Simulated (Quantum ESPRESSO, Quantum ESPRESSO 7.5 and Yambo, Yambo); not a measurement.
## Excitons of NaHO (R3m): kernels and approximations

Aim: the absorption spectrum of NaHO (R3m) with electron-hole interaction, and what each part of the kernel does.

Main program and level: Quantum ESPRESSO 7.5 and Yambo 5.3.0; PBEsol and many-body steps on it, plane waves.

### 1. Starting point

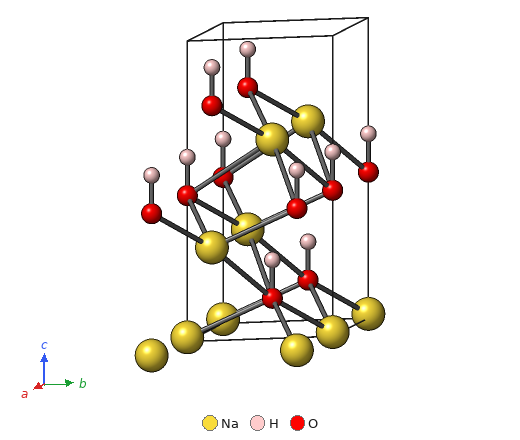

The cell as given, slightly off an axis (sodium yellow, hydrogen pink, oxygen red). 2×1×1 cells are drawn. This picture shows the conventional cell, with its axes. Bonds to atoms that aren't drawn are left out. Some periodic images of atoms are drawn too.

The cell and positions are those that the Materials Project relaxed with its own functionals (PBE, PBE+U or r2SCAN), kept fixed.

### 2. Empty states on the mesh, 4×4×4 mesh, 80 bands

This step: Quantum ESPRESSO 7.5; DFT, PBEsol, plane waves, norm-conserving pseudopotentials.

The sums over transitions need many empty states on a uniform mesh; this step solves for them.

The input, pw.in:

```
&control
  calculation = 'nscf'
  prefix = 'x'
  outdir = 'o'
  pseudo_dir = 'pseudo'
/
&system
  ibrav = 0
  nat = 3
  ntyp = 3
  ecutwfc = 76.0
  nbnd = 80
  force_symmorphic = .true.
/
&electrons
  conv_thr = 1e-9
  electron_maxstep = 80
  diago_full_acc = .true.
  diago_thr_init = 5e-6
/
ATOMIC_SPECIES
  Na 22.99 Na.upf
  H 1.008 H.upf
  O 15.999 O.upf
CELL_PARAMETERS angstrom
  1.9056533842 1.1002294943 2.5405123348
  -1.9056533842 1.1002294943 2.5405123348
  -0.0000000000 -2.2004589887 2.5405123348
ATOMIC_POSITIONS crystal
  Na 0.0140300000 0.0140300000 0.0140300000
  H 0.6133060000 0.6133060000 0.6133060000
  O 0.4858690000 0.4858690000 0.4858690000
K_POINTS automatic
  4 4 4 0 0 0
```

Launch:

```
$ OMP_NUM_THREADS=1 mpirun -n 4 pw.x -nk 4 -in pw.in > pw.out
```

Output:

```text
Program PWSCF v.7.5 starts

     This program is part of the open-source Quantum ESPRESSO suite
     for quantum simulation of materials; please cite
         "P. Giannozzi et al., J. Phys.:Condens. Matter 21 395502 (2009);
         "P. Giannozzi et al., J. Phys.:Condens. Matter 29 465901 (2017);
         "P. Giannozzi et al., J. Chem. Phys. 152 154105 (2020);
     in publications or presentations arising from this work. More details at

     Atomic positions and unit cell read from directory:
     o/x.save/

     Message from routine setup:
[...]
k = 0.0000 0.5091-0.2205 (  2408 PWs)   bands (ev):

[...]
80.1683  80.3845  82.2995  83.1640  84.9457  85.3772  85.6653  88.9711
    90.4652  91.3472  92.2735  92.8461  93.0158  93.9866  95.9440  96.1416

          k =-0.2205-0.1273 0.2205 (  2413 PWs)   bands (ev):

     [... further k-points ...]

     highest occupied, lowest unoccupied level (ev):     1.5994    4.7985

     XML data file, pseudopotentials, collected wavefunctions

=------------------------------------------------------------------------------=
   JOB DONE.
=------------------------------------------------------------------------------=
```

Run time: 5.2 s. Hardware: 4 MPI ranks of Arm Neoverse V1, shared host; peak memory 0.23 GiB; 21 s of CPU time.

Numbers from this step:

| Item | Value |
| --- | --- |
| gap | 3.199 eV |
| k of the valence top | 0, 0, 0 |
| k of the conduction bottom | 0, 0, 0 |
| least direct gap | 3.199 eV |
| k points computed | 13 |
| lowest point of the top converged band, above the valence top | 91.1376 eV |

On this mesh the gap is 3.199 eV.

The density comes from a self-consistent run that is not shown.

### 3. Conversion and set-up

This step: Yambo 5.3.0; conversion and set-up on PBEsol, plane waves, norm-conserving pseudopotentials.

The states are converted to the many-body program's format and the q mesh is built.

Launch:

```
$ (cd o/x.save; p2y > p2y.log; mv SAVE ../..); yambo > setup.log
```

Output:

```text
 Yambo, version 5.3.0

 [02] CORE Variables Setup
 =========================

  [02.01] Unit cells
  ==================

  Cell kind             :  Unknown
  Atoms in the cell     :  Na  H  O
  number of Na atoms    :  1
  number of H  atoms    :  1
  number of O  atoms    :  1

  List of atomic masses
  Mass of Na    :  22.99000
  Mass of H     :  1.008000
  Mass of O     :  15.99900

  List of atomic coordinates    : [cc]
  Na1       : -0.29369E-17 -0.26513E-11  0.20207      order 1
  H1       : -0.21282E-16 -0.11590E-09   8.8332      order 2
[...]
Q [ 1]         [rlu]:  0.000000  0.000000  0.000000
 Q [ 2]         [rlu]:  0.16057E-16  0.21796E-17  0.25000
 Q [ 3]         [rlu]:  0.54279E-16  0.82034E-16 -0.50000
[...]
Q [ 8]         [rlu]:  0.250000  0.250000  0.250000
 Q [ 9]         [rlu]:  0.250000  0.250000  0.500000
 Q [10]         [rlu]:  0.250000  0.250000 -0.250000
 Q [11]         [rlu]:  0.250000  0.500000  0.500000
 Q [12]         [rlu]:  0.250000 -0.500000 -0.250000
 Q [13]         [rlu]: -0.500000 -0.500000 -0.500000

  [03.01] X indexes
  =================

   [03.01.01] Sigma indexes
   ========================

 [06] Game Over & Game summary
```

### 4. Screening and self-energy, 4×4×4 mesh, 80 bands, screening to 129.3 eV

G0W0 replaces the xc potential by the self-energy, built once from these orbitals. Only a window of levels is corrected, while the sums run over the empty bands that the input names.

This step: G0W0 on PBEsol, plane waves, norm-conserving pseudopotentials.

The input, gw1.in:

```
HF_and_locXC
gw0
dyson
ppa
em1d
rim_cut
RandQpts= 1000000
RandGvec= 1 RL
EXXRLvcs= 76 Ry
VXCRLvcs= 304 Ry
Chimod= "HARTREE"
% BndsRnXp
 1 | 80 |
%
NGsBlkXp= 9.5 Ry
% LongDrXp
 1 | 1 | 1 |
%
% GbndRnge
 1 | 80 |
%
DysSolver= "n"
ExtendOut
PPAPntXp= 27.21138 eV
% QPkrange
 1 | 13 | 7 | 12 |
%
```

Launch:

```
$ OMP_NUM_THREADS=1 mpirun -n 4 yambo -F gw1.in -J gw1 -C gw1 > gw1.log
```

Output:

```text
 Yambo, version 5.3.0

 [02] CORE Variables Setup
 =========================

  [... cell, symmetries and grids as in the set-up ...]

  [02.05] Energies & Occupations
  ==============================

  [X] === General ===
  [X] Electronic Temperature                        :  0.000000  0.000000 [eV K]
  [X] Bosonic    Temperature                        :  0.000000  0.000000 [eV K]
  [X] Finite Temperature mode                       : no
  [X] El. density                                   :  0.50063E+24 [cm-3]
[...]
Sx RL components                                 :  2419

   QP @ state[ 1 ] K range                          :   1  13
   QP @ state[ 1 ] b range                          :   7  12
   GF energies kind                                 : Perdew, Burke & Ernzerhof SOL(X)+Perdew, Burke & Ernzerhof SOL(C)
   GF WF`s kind                                     : Perdew, Burke & Ernzerhof SOL(X)+Perdew, Burke & Ernzerhof SOL(C)
   Xs energies kind                                 : Perdew, Burke & Ernzerhof SOL(X)+Perdew, Burke & Ernzerhof SOL(C)
   Xs WF`s kind                                     : Perdew, Burke & Ernzerhof SOL(X)+Perdew, Burke & Ernzerhof SOL(C)

 [11] Game Over & Game summary
```

This step gave:

```
G0W0 gap on the mesh                         : 5.921 eV
starting gap on the mesh                     : 3.199 eV
k of the valence top                         : 0, 0, 0
k of the conduction bottom                   : 0, 0, 0
least direct G0W0 gap on the computed points : 5.921 eV
```

The gap on the mesh goes from 3.20 eV to 5.92 eV, a correction of +2.72 eV.

The gap opens by 2.722 eV; the next steps shift the empty bands rigidly by 2.722 eV.

### 5. Excitons

Light makes an electron and a hole together. The Bethe-Salpeter equation adds their screened attraction and their exchange, in a window of bands around the gap.

This step: Bethe-Salpeter equation on PBEsol with a scissors shift, plane waves, norm-conserving pseudopotentials.

The input, bse3.in:

```
optics
bss
bse
em1s
dipoles
rim_cut
RandQpts= 1000000
RandGvec= 1 RL
Chimod= "HARTREE"
BSKmod= "SEX"
BSEmod= "resonant"
BSSmod= "d"
BSENGexx= 30 Ry
BSENGBlk= 6 Ry
% BSEQptR
 1 | 1 |
%
% BSEBands
 6 | 12 |
%
% BEnRange
 0 | 11 | eV
%
% BDmRange
 0.1 | 0.1 | eV
%
BEnSteps= 111
% BLongDir
 1 | 0 | 0 |
%
% BndsRnXs
 1 | 41 |
%
NGsBlkXs= 6 Ry
% LongDrXs
 1 | 1 | 1 |
%
% KfnQP_E
 2.722 | 1.0 | 1.0 |
%
WRbsWF
```

Launch:

```
$ OMP_NUM_THREADS=1 mpirun -n 4 yambo -F bse3.in -J bse3 -C bse3 > bse3.log
```

Output:

```text
 Yambo, version 5.3.0

 [02] CORE Variables Setup
 =========================

  [... cell, symmetries and grids as in the set-up ...]

  [02.05] Energies & Occupations
  ==============================

  [X] === General ===
  [X] Electronic Temperature                        :  0.000000  0.000000 [eV K]
  [X] Bosonic    Temperature                        :  0.000000  0.000000 [eV K]
  [X] Finite Temperature mode                       : no
  [X] El. density                                   :  0.50063E+24 [cm-3]
  [X] Fermi Level                                   :  1.599385 [eV]

  [X] === Gaps and Widths ===
  [X] Conduction Band Min                           :  3.199071 [eV]
  [X] Valence Band Max                              :  0.000000 [eV]
  [X] Filled Bands                                  :   8
  [X] Empty Bands                                   :    9   80
  [X] Direct Gap                                    :  3.199071 [eV]
  [X] Direct Gap localized at k                     :  1
  [X] Indirect Gap                                  :  3.199071 [eV]
  [X] Indirect Gap between kpts                     :  1  1
  [X] Last valence band width                       :  0.865813 [eV]
  [X] 1st conduction band width                     :  4.942712 [eV]

 [03] Transferred momenta grid and indexing
 ==========================================

 [BZ sampling] Q-grid is User defined and/or read from the database

 IBZ Q-points                                      :  13
 BZ  Q-points                                      :   64

 K/Q-points units:
 rlu = crystal or reduced units; cc = cartesian coordinates; iku = interal k-units

 Q [ 1]         [rlu]:  0.000000  0.000000  0.000000
 Q [ 2]         [rlu]:  0.16057E-16  0.21796E-17  0.25000
 Q [ 3]         [rlu]:  0.54279E-16  0.82034E-16 -0.50000
 Q [ 4]         [rlu]:  0.23807E-16  0.25000      0.25000
 Q [ 5]         [rlu]:  0.62001E-16  0.25000      0.50000
 Q [ 6]         [rlu]:  0.38549E-18  0.25000     -0.25000
 Q [ 7]         [rlu]: -0.51985E-17 -0.50000     -0.50000
 Q [ 8]         [rlu]:  0.250000  0.250000  0.250000
 Q [ 9]         [rlu]:  0.250000  0.250000  0.500000
 Q [10]         [rlu]:  0.250000  0.250000 -0.250000
 Q [11]         [rlu]:  0.250000  0.500000  0.500000
 Q [12]         [rlu]:  0.250000 -0.500000 -0.250000
 Q [13]         [rlu]: -0.500000 -0.500000 -0.500000

  [03.01] X + BSE indexes
  =======================

   [03.01.01] Sigma indexes
   ========================

 [04] Coloumb potential Random Integration (RIM)
 ===============================================

  [04.01] RIM initialization
  ==========================

  * Diagonal components only detected *

  8 x (sBL volume)        :  0.143765 [a.u.]
  sBZ random points       :  1000000
  Points outside the sBZ  :   7997469
  RL volume               :  1.150120 [a.u.]
  Integrated volume       :  1.150484 [a.u.]

  [04.02] RIM integrals
  =====================

  Gamma point sphere radius             :  0.095024 [a.u.]
  Points outside the sphere             :   799611
  [Int_sBZ(q=0) 1/q^2]*(Vol_sBZ)^(-1/3) =:  7.745857
                                 should be <:  7.795600

  Summary of Coulomb integrals for non-metallic bands |Q|[au] RIM/Bare

  Q [1] 0.100000E-4 0.993619 * Q [2] 0.274437 1.053915
  Q [8] 0.327190 1.091735 * Q [4] 0.333167 1.065752
  Q [6] 0.436191 1.022111 * Q [9] 0.503724 1.030490
  Q [10] 0.515343 1.017328 * Q [5] 0.545267 1.019721
  Q [3] 0.548874 1.015047 * Q [11] 0.600659 1.022604
  Q [13] 0.654380 1.020927 * Q [7] 0.666334 1.014398
  Q [12] 0.701089 1.009766

 [05] External/Internal QP corrections
 =====================================

 [QP_apply] Action to be applied: USER defined scissor

  [05.01]  QP corrections report
  ==============================

  [K+QP] === General ===
  [K+QP] Electronic Temperature                     :  0.000000  0.000000 [eV K]
  [K+QP] Bosonic    Temperature                     :  0.000000  0.000000 [eV K]
  [K+QP] Finite Temperature mode                    : no
[...]
[K+QP] Valence Band Max                           :  0.000000 [eV]
  [K+QP] Filled Bands                               :   8
  [K+QP] Empty Bands                                :    9   80
  [K+QP] Direct Gap                                 :  5.921071 [eV]
  [K+QP] Direct Gap localized at k                  :  1
  [K+QP] Indirect Gap                               :  5.921071 [eV]
  [K+QP] Indirect Gap between kpts                  :  1  1
  [K+QP] Last valence band width                    :  0.865813 [eV]
  [K+QP] 1st conduction band width                  :  4.942712 [eV]

  [coarse-grid] Minimum Bare Gap        [ev]:  3.199071
  [coarse-grid] Minimum Gap Correction  [ev]:  2.722000

  Eqp @ K [ 1]
   -48.963      -21.041      -21.041      -21.025      -17.055      -3.3433     -0.66845E-09   0.0000
    5.92107  15.74816  15.74816  15.98854  19.74366  20.99428  20.99428  22.97201
  Eqp @ K [ 2]
  -48.96086 -21.10225 -21.04014 -21.03108 -16.89050  -3.69917  -0.86887  -0.05131
    7.52284  13.19923  16.29500  17.15966  19.63595  20.32545  22.20963  24.43790
  Eqp @ K [ 3]
  -48.95876 -21.16268 -21.03936 -21.03479 -16.72437  -4.10896  -1.31786  -0.10121
    9.01163  11.81646  16.52723  17.45647  19.89797  21.03288  21.88226  23.31630
  Eqp @ K [ 4]
[...]
Eqp @ K [ 5]
[...]
Eqp @ K [ 6]
[...]
Eqp @ K [ 7]
[...]
Eqp @ K [ 8]
[...]
Eqp @ K [ 9]
[...]
10.54449  12.14795  14.02474  16.25162  17.91943  21.51336  22.70155  23.75147
   10.86378  12.73560  13.38486  15.17078  19.28266  20.86845  23.36871  25.65088
    9.84222  12.52234  15.87836  15.87836  19.90315  20.14553  20.14553  20.39717

 [06] Dipoles
 ============

  [06.01] Setup: observables and procedures
  =========================================

  [WARNING] [r,Vnl^pseudo] included in position and velocity dipoles.

  [WARNING] In case H contains other non local terms, these are neglected

 [07] Static Dielectric Matrix
 =============================

 [WR./bse3//ndb.em1s]------------------------------------------------------------
  Brillouin Zone Q/K grids (IBZ/BZ)                :   13   64   13   64
  RL vectors                                       :  3057 [WF]
  Coulomb cutoff potential                         : none
  Electronic Temperature                           :  0.000000 [K]
  Bosonic    Temperature                           :  0.000000 [K]
  Static diel. fun.  energies                      : Perdew, Burke & Ernzerhof SOL(X)+Perdew, Burke & Ernzerhof SOL(C)
  wavefunctions                                    : Perdew, Burke & Ernzerhof SOL(X)+Perdew, Burke & Ernzerhof SOL(C)
  Global Gauge                                     : length
  X matrix size                                    :   59
  X band range                                     :    1   41
  X e/h energy range                               : -1.000000 -1.000000 [eV]
  X Time ordering                                  : T
  X Hxc Kernel                                     : HARTREE
  X Drude frequency                                :  0.000000  0.000000
  X poles                                          :  100.0000 [o/o]
  RL vectors in the sum                            :  3057
  [r,Vnl] included                                 : yes
  Field direction                                  :  0.577350E-5  0.577350E-5  0.577350E-5
  BZ energy Double Grid                            : no
  BZ energy DbGd points                            : 0
  BZ Q point size factor                           : -1.000000
  X Optical Averaged directions                    : none

 [08] Bethe Salpeter Equation driver
 ===================================

  [08.01] Bethe Salpeter Equation @q1
  ===================================

   [08.01.01] Transition pre-analysis @q1
   ======================================

   [08.01.02] Transition Groups build-up @q1
   =========================================

   [BSK] Transition groups (total):  26
   [BSK] Size (resonant):   768
   [BSK]         (total):   768
   [BSK] N. of matrices :  1

   [08.01.03] Loading Dipoles @q1
   ==============================

   [08.01.04] Independent Particles properties @q1
   ===============================================

   ==========================================================

   [BSE] Exchange components :   609
   [BSE] Correlation components :    59   349

    [08.01.05.01] Screened interaction header I/O
    =============================================

    [08.01.05.02] Main kernel loop
    ==============================

    [08.01.05.03] Wave-Function Phases
    ==================================

    [BSE] WF phases found       :  75.64103 [o/o]

   [08.01.06] BSE solver(s) @q1
   ============================

   [08.01.07] Diago Solver @q1
   ===========================

 [11] Game Over & Game summary
```

Numbers from this step:

| Quantity | Value |
| --- | --- |
| transitions in the window | 768 |
| direct gap of the transition levels | 5.921 eV |
| lowest state | 4.618 eV |
| first strong exciton (over a fiftieth of the strongest listed) | 4.618 eV |
| binding of the lowest state below the direct gap | 1.303 eV |
| Coulomb term of one mesh cell | 1.342 eV |

The binding is 0.97 times the screened Coulomb term of one mesh cell (1.34 eV), so it is not shown settled.

The lowest state lies at 4.618 eV, 1.303 eV under the direct gap.

Lines within 3 meV are set at the lowest of them, and the highest group, which the list may cut short, is left out; lines within 3 meV are set at the lowest of them, and the highest group, which the list may cut short, is left out. Lines of the exciton spectrum (strongest = 100):

| position (eV) | lines merged | strength, relative |
| --- | --- | --- |
| 4.618 | 2 | 93 |
| 5.996 | 2 | 100 |
| 6.263 | 1 | 0.0 |
| 6.388 | 2 | 0.3 |
| 6.474 | 1 | 0.0 |
| 6.874 | 2 | 0.0 |
| 6.968 | 2 | 15 |
| 7.182 | 1 | 0.0 |
| 7.235 | 1 | 0.0 |
| 7.285 | 2 | 0.7 |
| 7.303 | 2 | 14 |
| 7.419 | 1 | 0.0 |
| 7.523 | 1 | 0.0 |

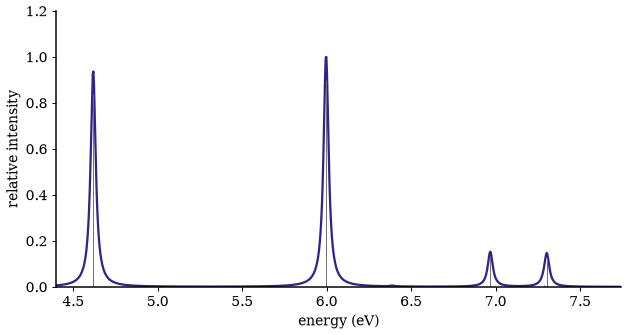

The exciton spectrum, broadened with Lorentzians of width 0.036 eV; bars mark the lines.

The ε₂ has structure finer than the step of the table below, so its rows give means over 1 eV, whole bins alone (the curve runs from 0 to 11 eV). Peaks (eV: height): BSE 4.6: 7.59, 6.0: 8.41, 8.5: 5.06, 10.1: 1.99, 10.9: 2.54; no electron-hole interaction 5.9: 2.68, 7.6: 4.13, 8.6: 2.39, 9.1: 1.90, 9.4: 1.58, 10.4: 4.31.

Field along x; broadening 0.1 eV; transition window only. Limits: finite bands, cutoff and mesh; coarse k mesh; exciton not shown settled in the k mesh. ε₂ against photon energy; means over each step:

| photon energy (eV) | BSE | no electron-hole interaction |
| --- | --- | --- |
| 1 | 0.0139 | 0.00600 |
| 2 | 0.0229 | 0.00798 |
| 3 | 0.0503 | 0.0115 |
| 4 | 0.537 | 0.0196 |
| 5 | 1.92 | 0.0640 |
| 6 | 2.40 | 0.796 |
| 7 | 0.935 | 0.456 |
| 8 | 1.35 | 1.48 |
| 9 | 1.80 | 1.64 |
| 10 | 1.33 | 1.39 |

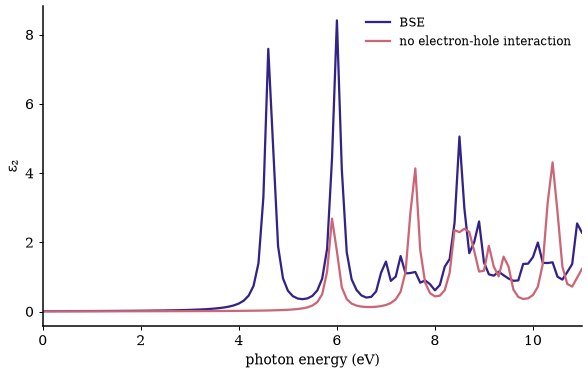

ε₂, plotted against photon energy.

[end of part 1 of 3]

[Paths, hosts, dates, memory and timing lines, banners, echoed tables and standing remarks are left out of the program output.]

[Logs are printed without paths, hosts, clocks, repeated set-up lines and the standing remarks that a program may print on its own settings, such as how far it seeks lower states.]

[Runs of the session that timed out or met a known fault of the program may be left out.]

[Hosts, paths, dates, database ids (printed as entryN), source tags and the programs' standing remarks are cut or masked in the printed files.]
